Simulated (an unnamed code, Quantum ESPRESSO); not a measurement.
## MoSi2 (001), C11b: a film clamped to its substrate

A thin film takes the in-plane lattice of its substrate and is free along the normal. How do the free axis and the stress follow the misfit? The strained cell has c along the film normal; unstrained it is a = 3.1888 Å, b = 3.1888 Å, c = 7.8176 Å, α = 90.00°, β = 90.00°, γ = 90.00°, with 6 atoms.

Calculated with Quantum ESPRESSO 7.5, PBEsol, GBRV 1.5 ultrasoft potentials, cutoff 680 eV, Fermi–Dirac smearing 0.05 eV, k-mesh 14×14×6, no spin polarisation, no spin-orbit coupling.

Relaxed positions at 0 %:

```csv
atom,x,y,z
Mo,0.0000,0.0000,0.0000
Mo,0.5000,0.5000,0.5000
Si,0.0000,0.0000,0.3351
Si,0.0000,0.0000,0.6649
Si,0.5000,0.5000,0.8351
Si,0.5000,0.5000,0.1649
```

```
ε∥ (%)   a (Å)   c (Å)  ε⊥ (%)  σ (GPa, tension positive)
    −3  3.0932  7.9183   1.289                     −16.82
    −2  3.1251  7.8809   0.810                     −10.83
    −1  3.1570  7.8477   0.386                      −5.21
     0  3.1888  7.8171  −0.006                       0.01
     2  3.2526  7.7649  −0.674                       9.25
     3  3.2845  7.7415  −0.973                      13.30
```

**Question.** A film of this kind shows the reflection with d = c/6 at 2θ = 72.784° (Cu Kα1, λ = 1.5406 Å). What are its in-plane strain and stress?

Least squares with y = y0 + y1 ε + y2 ε² (ε in %) gives ε⊥ = −0.006 + (−0.3751) ε + (0.0183) ε² and σ = 0.00 + (5.020) ε + (−0.196) ε² GPa. The linear terms put the ratio of free to applied strain at −0.375 and the biaxial modulus at 502 GPa.

Bragg's law gives c = 6λ/(2 sin θ) = 7.7899 Å, so ε⊥ = −0.354 %. Solving the quadratic for the root near zero gives ε∥ = 0.97 % and σ = 4.70 GPa. The run was made at +1 % and its stress is 4.82 GPa.

With c as the unique axis, zero normal stress gives ε⊥/ε∥ = −2C13/C33 for relaxed atoms, so 2C13/C33 is about 0.38.

The negative ε² term means that the crystal stiffens in compression and softens in tension.

The same fit over all rows at other levels or in other programs gives the strain ratio = −0.376 with PBEsol (unnamed code) and −0.372 with PBEsol (Quantum ESPRESSO, PseudoDojo).

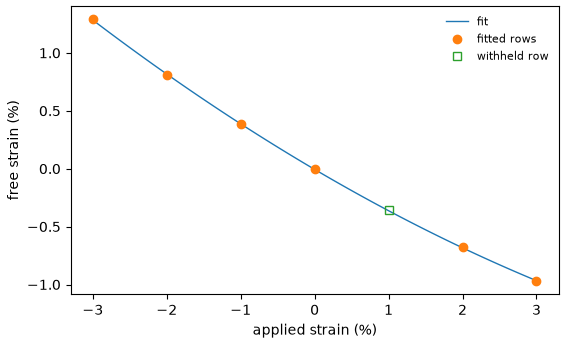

The fitted law, the rows behind it and the withheld row.

Measured cost of this study's runs, whether or not they are used above (cell relaxation, PBEsol, Si2Mo), on shared hosts:

| program | atoms | k-mesh | cutoff | hardware | runs | wall time |
| --- | --- | --- | --- | --- | --- | --- |
| unnamed code | 3 | 19×19×19 | 600 eV | 4 threads of Arm Neoverse V2 | 1 | 35 s |
| unnamed code | 6 | 14×14×6 | 600 eV | 4 threads of Arm Neoverse V2 | 7 | 15 to 28 s each |

[Logs are printed without paths, hosts, clocks, repeated set-up lines and the standing remarks that a program may print on its own settings, such as how far it seeks lower states.]
